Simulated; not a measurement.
AlCu4: single-point calculation

- system: AlCu4 (20 atoms in the cell)
- method: DFT PBEsol, scalar-relativistic, plane waves, PAW, no spin polarisation

The structure derives from a Materials Project entry. Figures and captions count atoms from 1; the log counts them from 0 in places.

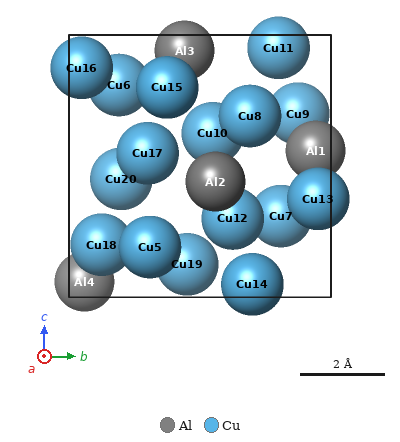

Fig. 1: The structure (spheres-only view of the cell of the calculation, along the a axis; atoms are numbered from 1 in the order of the input). An atom can appear more than once, as a periodic image.

**Input**
```yaml
crystal:
  lattice:
    - [6.24356527, 0.0, 0.0]
    - [0.0, 6.24356527, 0.0]
    - [0.0, 0.0, 6.24356527]
  atoms:
    - { symbol: Al, position: [0.44089041, 0.94089041, 0.55910959] }
    - { symbol: Al, position: [0.94089041, 0.55910959, 0.44089041] }
    - { symbol: Al, position: [0.55910959, 0.44089041, 0.94089041] }
    - { symbol: Al, position: [0.05910959, 0.05910959, 0.05910959] }
    - { symbol: Cu, position: [0.80907878, 0.30907878, 0.19092122] }
    - { symbol: Cu, position: [0.30907878, 0.19092122, 0.80907878] }
    - { symbol: Cu, position: [0.19092122, 0.80907878, 0.30907878] }
    - { symbol: Cu, position: [0.69092122, 0.69092122, 0.69092122] }
    - { symbol: Cu, position: [0.04875566, 0.87489095, 0.69996473] }
    - { symbol: Cu, position: [0.30003527, 0.54875566, 0.62510905] }
    - { symbol: Cu, position: [0.37489095, 0.80003527, 0.95124434] }
    - { symbol: Cu, position: [0.54875566, 0.62510905, 0.30003527] }
    - { symbol: Cu, position: [0.80003527, 0.95124434, 0.37489095] }
    - { symbol: Cu, position: [0.87489095, 0.69996473, 0.04875566] }
    - { symbol: Cu, position: [0.95124434, 0.37489095, 0.80003527] }
    - { symbol: Cu, position: [0.69996473, 0.04875566, 0.87489095] }
    - { symbol: Cu, position: [0.62510905, 0.30003527, 0.54875566] }
    - { symbol: Cu, position: [0.45124434, 0.12510905, 0.19996473] }
    - { symbol: Cu, position: [0.19996473, 0.45124434, 0.12510905] }
    - { symbol: Cu, position: [0.12510905, 0.19996473, 0.45124434] }
basis:
  ecutwfc: 420
kpoints:
  mp_grid: { grid: [4, 4, 4] }
hamiltonian:
  xc: pbesol
scf:
  occupations: { method: gaussian, width: 0.1 }
output:
  forces: true
  stress: true
  eigenvalues: true
```

Run on 4 threads of Oxide Virtual Turin-like (Zen 5), 32 GiB of memory available, shared host.

Command:
```bash
dft run input.yaml --threads 4 --pin off --max-ram 10240MiB --backend cpu --events-out ev --progress --plain --runs-dir out
```

**The program's output**
```
Engine: dft, x86_64-unknown-linux-gnu
Pseudopotentials: kind: paw
Pseudopotential: Al, paw, valence charge 3, recommended cutoff 420 eV (normal), Al.paw
Pseudopotential: Cu, paw, valence charge 19, recommended cutoff 420 eV (normal), Cu.paw
Functional definition: PBEsol
  exchange = pbesol_x
  correlation = pbesol_c
Crystal: 20 atoms, lattice volume = 243.387 Å³
Basis set: ecut = 420 eV, 4729 PW (Γ), exchange–correlation on 90×90×90 points (8 copies of the dense FFT grid, shifted against one another)
Bands: 190, of which v1, the nominal top of the filled ones, is band 158 counted from 1 (157 counted from 0)
Symmetry: 12 space group operations
Space group: P213 (ITA 198), of the structure as read, at distance tolerance 6.2e-5 Å
k-points: 11 of 64 (time reversal used)
Non-local potential: Al, projectors of the file, l = 0: 2, l = 1: 2, l = 2: 1
Non-local potential: Cu, projectors of the file, l = 0: 3, l = 1: 2, l = 2: 3, l = 3: 1
PAW form: soft (Blöchl's): semilocal exchange-correlation on the pseudo side does not see the compensation charge
PAW frozen core: Al, regenerated for the run's functional, and the local potential with it (the file was generated under x = pbe(κ = 0.804, μ = 0.2195149727645171), c = pbe(β = 0.06672455060314922))
PAW frozen core: Cu, regenerated for the run's functional, and the local potential with it (the file was generated under x = pbe(κ = 0.804, μ = 0.2195149727645171), c = pbe(β = 0.06672455060314922))
PAW one-centre angular grid: Al, 110 points (default); XC on 64 Gauss nodes
PAW one-centre angular grid: Cu, 590 points (default); XC on 64 Gauss nodes
Initial density: superposition of atomic densities (neutral atoms: chi_scale 0, normalization atom), corrected by the library's trained network
Initial wavefunctions: pseudopotential atomic-orbital guess
Functional: x = pbesol(κ = 0.804, μ = 0.12345679012345678), c = pbesol(β = 0.046)
SCF iter   1: F=—  HF=-107520.975857 eV  |F-HF|=—  |Δ(HF+E_count)|=         —  Δρ=1.46e-2  dr2=2.69e-1  ethr=1.77e-3  ⟨swp⟩=5.0  Hψ=7480  notcnv=0  defer=69
preconditioner: auto → Resta (q_TF=auto, 2.850 Å⁻¹)  ε∞=14.1  [insulator: Δε(μ)=0.115 eV  Ē_g=9.001 eV  σ=0.100 eV  W_gap=0.52  n_scr=92 (ndim 8)  ℏωp=32.6 eV  f_vac=0.000  D(μ)=2.86/eV (n_scr^D=18)  ε∞_Penn≈14.1]
SCF iter   2: F=—  HF=-107520.912270 eV  |F-HF|=—  |Δ(HF+E_count)|=   6.36e-2  Δρ=1.50e-3  dr2=6.64e-3  ethr=8.50e-5  ⟨swp⟩=2.2  Hψ=3411  notcnv=0  defer=277
SCF iter   3: F=—  HF=-107520.909236 eV  |F-HF|=—  |Δ(HF+E_count)|=   3.03e-3  Δρ=1.57e-3  dr2=5.18e-3  ethr=2.10e-6  ⟨swp⟩=2.0  Hψ=3254  notcnv=0  defer=200
automatic band count: iteration 3 solves 183 bands in place of 190: the levels show a gap, and the empty bands left out lie too high to hold charge; the band table lists the bands solved (type scf.n_extra_bands for more)
SCF iter   4: F=—  HF=-107520.907859 eV  |F-HF|=—  |Δ(HF+E_count)|=   1.38e-3  Δρ=7.21e-4  dr2=1.33e-3  ethr=1.64e-6  ⟨swp⟩=2.3  Hψ=2701  notcnv=0  defer=200
SCF iter   5: F=—  HF=-107520.907539 eV  |F-HF|=—  |Δ(HF+E_count)|=   3.21e-4  Δρ=2.25e-4  dr2=1.40e-4  ethr=4.22e-7  ⟨swp⟩=2.0  Hψ=2752  notcnv=0  defer=200
SCF iter   6: F=—  HF=-107520.907483 eV  |F-HF|=—  |Δ(HF+E_count)|=   5.57e-5  Δρ=6.14e-5  dr2=1.62e-5  ethr=4.44e-8  ⟨swp⟩=2.0  Hψ=3234  notcnv=0  defer=200
SCF iter   7: F=—  HF=-107520.907355 eV  |F-HF|=—  |Δ(HF+E_count)|=   1.28e-4  Δρ=1.53e-5  dr2=7.69e-7  ethr=5.14e-9  ⟨swp⟩=2.0  Hψ=2838  notcnv=0  defer=200
SCF iter   8: F=-107520.907356 eV  HF=-107520.907356 eV  |F-HF|=1.62e-8  |Δ(HF+E_count)|=   1.90e-7  Δρ=4.22e-6  dr2=5.06e-8  ethr=3.16e-11  ⟨swp⟩=8.4  Hψ=8985  notcnv=0
SCF 1 converged in 8 iterations: F = -107520.907356 eV  dr2 = 5.06e-8
  greatest PAW one-centre occupation: 1.000 electrons in one spin orbital (limit 2), on the Cu atom at site 14 (counted from 0), in its partial waves of l = 0
```

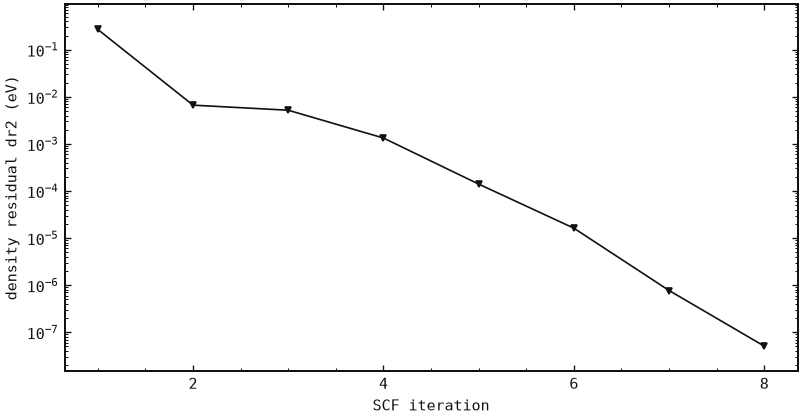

Fig. 2: Convergence of the self-consistent field: density residual dr2 against the SCF iteration. The residual falls at every step.

```
SCF converged after 8 iterations
Free energy (F): -107520.907356 eV
Harris-Foulkes:  -107520.907356 eV  (|F-HF|=1.62e-8)
Internal energy: -107520.893948 eV  (E = F + TS)
E sigma→0 (E₀):  -107520.900652 eV
Entropy (-TS):   -0.013408 eV (-0.670 meV/atom)
Fermi energy:    15.114726 eV
--- Per-component energies (eV) ---
  E_band       = -6200.691678
  E_kinetic    = 4905.679736
  E_local      = -72323.412673  (includes V_loc(G=0)·N_el)
  E_nonlocal   = 6295.893677
  E_hartree    = 32043.339907
  E_xc         = -1590.234877
  E_vxc        = -1973.527888  (∫ρ·V_xc dr)
  E_paw        = -27833.106143  (= ΣΔE_a)
  E_vpaw       = -7191.999985  (= ΣTr[D̂ρ^β])
  E_aug_tail   = 0.004026  (compensation charges beyond the density's cutoff)
  E_ewald      = -49022.433392
  E_core_change = 3.375791  (= ΣΔE_core)
  E_smearing   = -0.013408  (= −TS)
  E_closure    = -0.000000  (closes the sum)
  Σ components = -107520.907356   (vs F -107520.907356, Δ=0.00e0)
--- Forces (eV/Å), atoms counted from 1 ---
  atom   1  Al    -0.01231104    -0.01231104     0.01231104
  atom   2  Al    -0.01231104     0.01231104    -0.01231104
  atom   3  Al     0.01231104    -0.01231104    -0.01231104
  atom   4  Al     0.01231104     0.01231104     0.01231104
  atom   5  Cu    -0.03428815    -0.03428815     0.03428815
  atom   6  Cu    -0.03428815     0.03428815    -0.03428815
  atom   7  Cu     0.03428815    -0.03428815    -0.03428815
  atom   8  Cu     0.03428815     0.03428815     0.03428815
  atom   9  Cu    -0.06285129    -0.00089334     0.01282951
  atom  10  Cu    -0.01282951    -0.06285129     0.00089334
  atom  11  Cu    -0.00089334    -0.01282951     0.06285129
  atom  12  Cu    -0.06285129     0.00089334    -0.01282951
  atom  13  Cu    -0.01282951     0.06285129    -0.00089334
  atom  14  Cu    -0.00089334     0.01282951    -0.06285129
  atom  15  Cu     0.06285129    -0.00089334    -0.01282951
  atom  16  Cu     0.01282951    -0.06285129    -0.00089334
  atom  17  Cu     0.00089334    -0.01282951    -0.06285129
  atom  18  Cu     0.06285129     0.00089334     0.01282951
  atom  19  Cu     0.01282951     0.06285129     0.00089334
  atom  20  Cu     0.00089334     0.01282951     0.06285129
  max |Σ_I F_I| component: 6.94e-17 eV/Å
--- Stress (GPa, compression-positive) ---
       -1.186985       0.000000      -0.000000
        0.000000      -1.186985       0.000000
       -0.000000       0.000000      -1.186985
  P = ⅓ Tr σ = -1.1870 GPa (-11.870 kbar)
--- Band table (eV; the first three rows and the last of 11) ---
  k-point 0: bands = ["-97.8749", "-97.8748", "-97.8748", "-97.8748", "-97.3319", "-97.3282", "-97.3282", "-97.3282", "-97.3276", "-97.3276", "-97.3276", "-97.3255", "-97.3255", "-97.3255", "-97.3248", "-97.3248", "-55.4364", "-55.4364", "-55.4364", "-55.4359", "-55.4359", "-55.4358", "-55.4358", "-55.4358", "-55.3029", "-55.3025", "-55.3025", "-55.3025", "-54.9195", "-54.9195", "-54.9195", "-54.9148", "-54.9128", "-54.9128", "-54.9128", "-54.9108", "-54.9108", "-54.9014", "-54.9014", "-54.9014",
      "-54.8747", "-54.8747", "-54.8747", "-54.8692", "-54.8640", "-54.8640", "-54.8640", "-54.8580", "-54.8580", "-54.8549", "-54.8549", "-54.8549", "-54.7956", "-54.7912", "-54.7912", "-54.7912", "-54.7714", "-54.7714", "-54.7714", "-54.7620", "-54.7620", "-54.7567", "-54.7567", "-54.7567", "4.7814", "7.8670", "7.8670", "7.8670", "8.7681", "8.7681", "8.7681", "9.9107", "9.9107", "9.9107", "10.3328", "10.3328", "10.3328", "10.3616", "10.4491", "10.4491",
      "10.6004", "10.6004", "10.6004", "10.9377", "10.9779", "10.9779", "10.9779", "11.0430", "11.0430", "11.1682", "11.1767", "11.1767", "11.1767", "11.2602", "11.2602", "11.2602", "11.2637", "11.2637", "11.3862", "11.3862", "11.3862", "11.5584", "11.5584", "11.5584", "11.6660", "11.6660", "11.6660", "11.7855", "11.8274", "11.8274", "11.9388", "11.9388", "11.9388", "12.0368", "12.0568", "12.0568", "12.0568", "12.1421", "12.1421", "12.1421",
      "12.1969", "12.1969", "12.1969", "12.3595", "12.3595", "12.5269", "12.5269", "12.5269", "12.5789", "12.5894", "12.5894", "12.5894", "12.6025", "12.6025", "12.6661", "12.6661", "12.6661", "12.7635", "12.7635", "12.7635", "12.8887", "12.8887", "12.8901", "12.8901", "12.8901", "13.1092", "13.1092", "13.1092", "13.2236", "13.2236", "13.2236", "14.1631", "14.2784", "14.2784", "14.2784", "14.5614", "14.5614", "14.5614", "14.7417", "14.7417",
      "15.4166", "15.4166", "15.4166", "18.2324", "18.2324", "18.2324", "18.3211", "18.3926", "18.3926", "18.3926", "19.3783", "21.9639", "21.9639", "22.1080", "22.1080", "22.1080", "22.3269", "24.1249", "24.1249", "24.1249", "24.1660", "24.1660", "24.5355"]
  k-point 1: bands = ["-97.8749", "-97.8748", "-97.8748", "-97.8748", "-97.3315", "-97.3293", "-97.3283", "-97.3283", "-97.3276", "-97.3275", "-97.3267", "-97.3259", "-97.3258", "-97.3251", "-97.3249", "-97.3248", "-55.4365", "-55.4364", "-55.4363", "-55.4362", "-55.4360", "-55.4359", "-55.4357", "-55.4356", "-55.3028", "-55.3026", "-55.3024", "-55.3024", "-54.9201", "-54.9193", "-54.9189", "-54.9176", "-54.9129", "-54.9120", "-54.9114", "-54.9109", "-54.9091", "-54.9024", "-54.9015", "-54.9015",
      "-54.8755", "-54.8743", "-54.8728", "-54.8712", "-54.8660", "-54.8633", "-54.8614", "-54.8586", "-54.8583", "-54.8558", "-54.8545", "-54.8545", "-54.7975", "-54.7960", "-54.7871", "-54.7850", "-54.7748", "-54.7738", "-54.7686", "-54.7621", "-54.7619", "-54.7594", "-54.7563", "-54.7547", "5.0231", "6.8083", "8.0197", "8.2200", "8.7297", "8.8567", "9.4243", "9.5787", "9.7822", "9.9301", "10.0078", "10.1730", "10.2547", "10.3742", "10.4213", "10.5591",
      "10.7013", "10.7140", "10.7677", "10.8991", "10.9005", "10.9387", "10.9883", "11.0188", "11.0239", "11.0832", "11.1105", "11.1349", "11.2197", "11.2543", "11.2593", "11.3195", "11.3510", "11.3741", "11.3926", "11.4185", "11.4209", "11.4807", "11.5753", "11.6248", "11.6516", "11.7108", "11.7597", "11.7611", "11.7784", "11.8399", "11.8780", "11.8973", "11.9071", "11.9741", "12.0231", "12.0281", "12.0411", "12.1609", "12.1708", "12.1899",
      "12.2305", "12.2501", "12.3059", "12.3720", "12.4035", "12.4641", "12.4797", "12.5068", "12.5157", "12.5790", "12.5832", "12.6144", "12.6451", "12.6597", "12.6790", "12.6880", "12.7207", "12.7586", "12.7903", "12.7931", "12.8496", "12.8740", "12.9319", "12.9559", "12.9833", "13.0460", "13.0935", "13.1022", "13.1778", "13.1918", "13.5188", "13.6104", "13.6699", "13.8763", "13.9675", "14.3864", "14.4384", "14.7649", "14.8711", "15.6725",
      "15.7379", "16.3080", "16.7274", "17.0466", "17.4846", "17.5830", "18.0331", "18.7627", "19.9134", "19.9709", "20.2977", "20.7208", "21.7419", "21.8505", "22.0838", "22.1042", "22.4121", "22.4750", "22.5594", "22.6358", "23.2244", "23.4571", "23.8611"]
  k-point 2: bands = ["-97.8748", "-97.8748", "-97.8748", "-97.8748", "-97.3306", "-97.3306", "-97.3284", "-97.3284", "-97.3272", "-97.3272", "-97.3265", "-97.3265", "-97.3253", "-97.3253", "-97.3249", "-97.3249", "-55.4364", "-55.4364", "-55.4362", "-55.4362", "-55.4360", "-55.4360", "-55.4356", "-55.4356", "-55.3027", "-55.3027", "-55.3024", "-55.3024", "-54.9198", "-54.9198", "-54.9188", "-54.9188", "-54.9121", "-54.9121", "-54.9112", "-54.9112", "-54.9052", "-54.9052", "-54.9017", "-54.9017",
      "-54.8746", "-54.8746", "-54.8725", "-54.8725", "-54.8651", "-54.8651", "-54.8595", "-54.8595", "-54.8572", "-54.8572", "-54.8543", "-54.8543", "-54.7982", "-54.7982", "-54.7814", "-54.7814", "-54.7780", "-54.7780", "-54.7650", "-54.7650", "-54.7612", "-54.7612", "-54.7549", "-54.7549", "5.7279", "5.7279", "8.3096", "8.3096", "8.9919", "8.9919", "9.2529", "9.2529", "9.7882", "9.7882", "9.9267", "9.9267", "10.3168", "10.3168", "10.5359", "10.5359",
      "10.8115", "10.8115", "10.8612", "10.8612", "10.9399", "10.9399", "10.9650", "10.9650", "10.9891", "10.9891", "11.0817", "11.0817", "11.1984", "11.1984", "11.3220", "11.3220", "11.3710", "11.3710", "11.4727", "11.4727", "11.5435", "11.5435", "11.5832", "11.5832", "11.6653", "11.6653", "11.7717", "11.7717", "11.8218", "11.8218", "11.9065", "11.9065", "11.9274", "11.9274", "11.9811", "11.9811", "12.0552", "12.0552", "12.1956", "12.1956",
      "12.2516", "12.2516", "12.4093", "12.4093", "12.4735", "12.4735", "12.5130", "12.5130", "12.5680", "12.5680", "12.6017", "12.6017", "12.6633", "12.6633", "12.6887", "12.6887", "12.7237", "12.7237", "12.8237", "12.8237", "12.8334", "12.8334", "12.9300", "12.9300", "12.9901", "12.9901", "13.0655", "13.0655", "13.2951", "13.2951", "13.3541", "13.3541", "13.4603", "13.4603", "14.4252", "14.4252", "14.6606", "14.6606", "15.4701", "15.4701",
      "16.2354", "16.2354", "16.4985", "16.4985", "18.5298", "18.5298", "19.0012", "19.0012", "19.7109", "19.7109", "20.0953", "20.0953", "21.6634", "21.6634", "21.8273", "21.8273", "22.5624", "22.5624", "22.6125", "22.6125", "22.9606", "22.9606", "23.3754"]
  k-point 10: bands = ["-97.8748", "-97.8748", "-97.8748", "-97.8748", "-97.3296", "-97.3296", "-97.3296", "-97.3296", "-97.3271", "-97.3271", "-97.3271", "-97.3271", "-97.3248", "-97.3248", "-97.3248", "-97.3248", "-55.4363", "-55.4363", "-55.4363", "-55.4363", "-55.4358", "-55.4358", "-55.4358", "-55.4358", "-55.3026", "-55.3026", "-55.3026", "-55.3026", "-54.9193", "-54.9193", "-54.9193", "-54.9193", "-54.9111", "-54.9111", "-54.9111", "-54.9111", "-54.9039", "-54.9039", "-54.9039", "-54.9039",
      "-54.8747", "-54.8747", "-54.8747", "-54.8747", "-54.8592", "-54.8592", "-54.8592", "-54.8592", "-54.8578", "-54.8578", "-54.8578", "-54.8578", "-54.7934", "-54.7934", "-54.7934", "-54.7934", "-54.7646", "-54.7646", "-54.7646", "-54.7646", "-54.7613", "-54.7613", "-54.7613", "-54.7613", "7.0809", "7.0809", "7.0809", "7.0809", "8.1156", "8.1156", "8.1156", "8.1156", "10.2269", "10.2269", "10.2269", "10.2269", "10.4054", "10.4054", "10.4054", "10.4054",
      "10.7383", "10.7383", "10.7383", "10.7383", "11.0425", "11.0425", "11.0425", "11.0425", "11.1285", "11.1285", "11.1285", "11.1285", "11.2820", "11.2820", "11.2820", "11.2820", "11.4867", "11.4867", "11.4867", "11.4867", "11.6782", "11.6782", "11.6782", "11.6782", "11.7034", "11.7034", "11.7034", "11.7034", "11.8770", "11.8770", "11.8770", "11.8770", "12.0290", "12.0290", "12.0290", "12.0290", "12.1856", "12.1856", "12.1856", "12.1856",
      "12.2807", "12.2807", "12.2807", "12.2807", "12.4118", "12.4118", "12.4118", "12.4118", "12.5218", "12.5218", "12.5218", "12.5218", "12.6606", "12.6606", "12.6606", "12.6606", "12.7347", "12.7347", "12.7347", "12.7347", "12.8678", "12.8678", "12.8678", "12.8678", "12.9896", "12.9896", "12.9896", "12.9896", "13.1966", "13.1966", "13.1966", "13.1966", "15.4081", "15.4081", "15.4081", "15.4081", "15.7275", "15.7275", "15.7275", "15.7275",
      "17.3685", "17.3685", "17.3685", "17.3685", "17.8390", "17.8390", "17.8390", "17.8390", "18.8352", "18.8352", "18.8352", "18.8352", "18.9874", "18.9874", "18.9874", "18.9874", "23.2716", "23.2716", "23.2716", "23.2716", "23.9001", "23.9001", "23.9002"]
```

**Results in brief**

- outcome: converged
- space group (tolerance 0.01 Å): P2₁3 (198)
- electrons treated: 316
- free energy: −107520.9074 eV
- Fermi energy: 15.115 eV
- gap on the k-point mesh: none (metallic)
- pressure: −1.19 GPa
- largest force (length of the vector): 0.064 eV/Å
- wall time: 8.5 s (CPU time 30 s)
- peak memory: 1.3 GiB
